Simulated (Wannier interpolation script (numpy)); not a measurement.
# How Pt turns charge current into spin current

Pt in the cubic space group Im3̄m, with a = 3.168 Å. Bands with spin–orbit coupling from PBE in the unnamed code were turned into Wannier functions on 6 × 6 × 6 k-points and interpolated to 138 × 138 × 138 for the sum, with Fermi occupations at 100 K. In σ^z_xy the upper letter is the direction of the spin, the lower ones those of current and field. The unit, (ħ/e) S/cm, gives half the numbers of ħ/2e. In this cubic crystal one number holds for every such set of perpendicular axes, up to the sign.

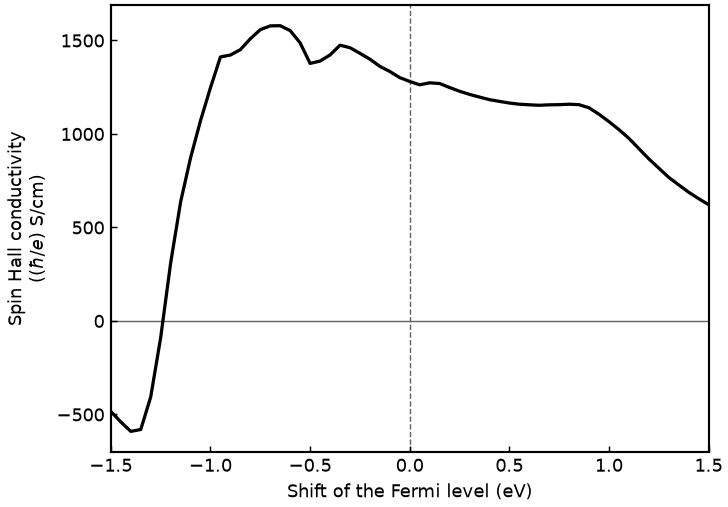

At the Fermi level the spin Hall conductivity is 1280 (ħ/e) S/cm. Within 0.1 eV to either side it stays between 1260 and 1330 (ħ/e) S/cm. The curve crosses zero at about −1.25 eV. The curve lies farthest from zero at −0.65 eV, with 1580 (ħ/e) S/cm. Other potentials or Wannier functions can move such values by a tenth or more. Small kinks in the curve can come from the finite mesh. Across the transition series the intrinsic value tends to be negative up to about half filling of the d shell and positive beyond. Pt, with 10 valence electrons, follows that rule. The horizontal axis shifts the Fermi level through fixed bands, a rough stand-in for doping or alloying. What impurities add to the effect isn't part of this sum. This is not the usual form of Pt, which has the space group Fm3̄m.

Unless a measurement is named, the values are calculated.

Run time: 30 s on 4 threads of Arm Neoverse V2, shared host (Wannier interpolation script, sums over meshes up to 138×138×138, PBE, spin-orbit, Pt, 1 atom, k-mesh 6×6×6, cutoff 420 eV). The earlier runs whose files it reads are not counted.
